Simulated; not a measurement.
# Atomic motion in the optical modes of TiS₂

TiS₂, trigonal, space group P3̄m1 (No. 164). Drawn are three of the zone-centre modes. The arrows give direction and relative size of each atom's displacement. Modes computed with PBE+D3(BJ) by linear response (a plane-wave cutoff of 420 eV and 15 × 15 × 8 k-points), at the computed lattice constants.

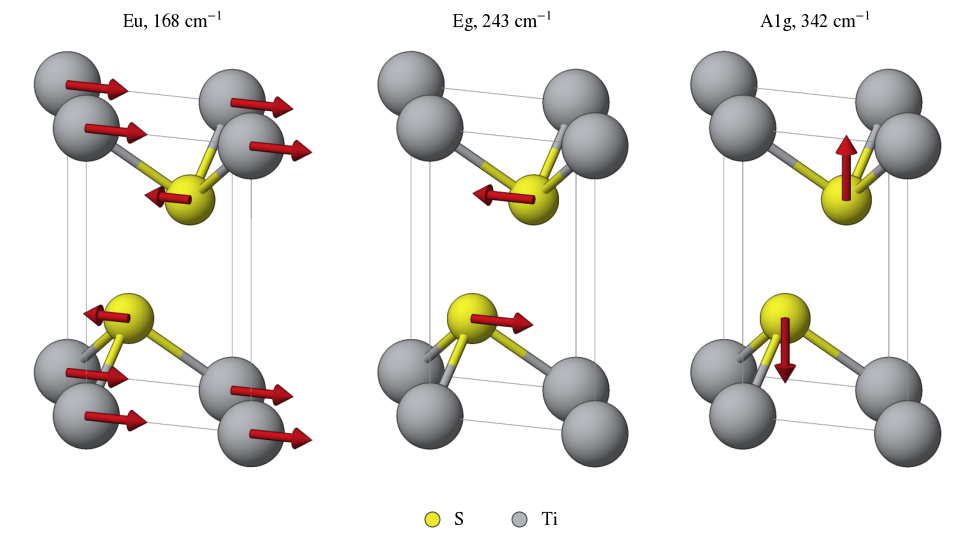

The Eu mode at 168 cm⁻¹ is twofold, so the motion can also point elsewhere; in it Ti has 57 % of the kinetic energy. The Eg mode at 243 cm⁻¹ is twofold, so the motion can also point elsewhere; in it the Ti atom stays at rest and the S atoms move. The A1g mode at 342 cm⁻¹: the Ti atom stays at rest and the S atoms move.

The run (DFPT phonons, PBE+D3(BJ), TiS2, 3 atoms, k-mesh 15×15×8, cutoff 420 eV) took 46 s on 4 threads of Intel Xeon at 2.70GHz, shared host.
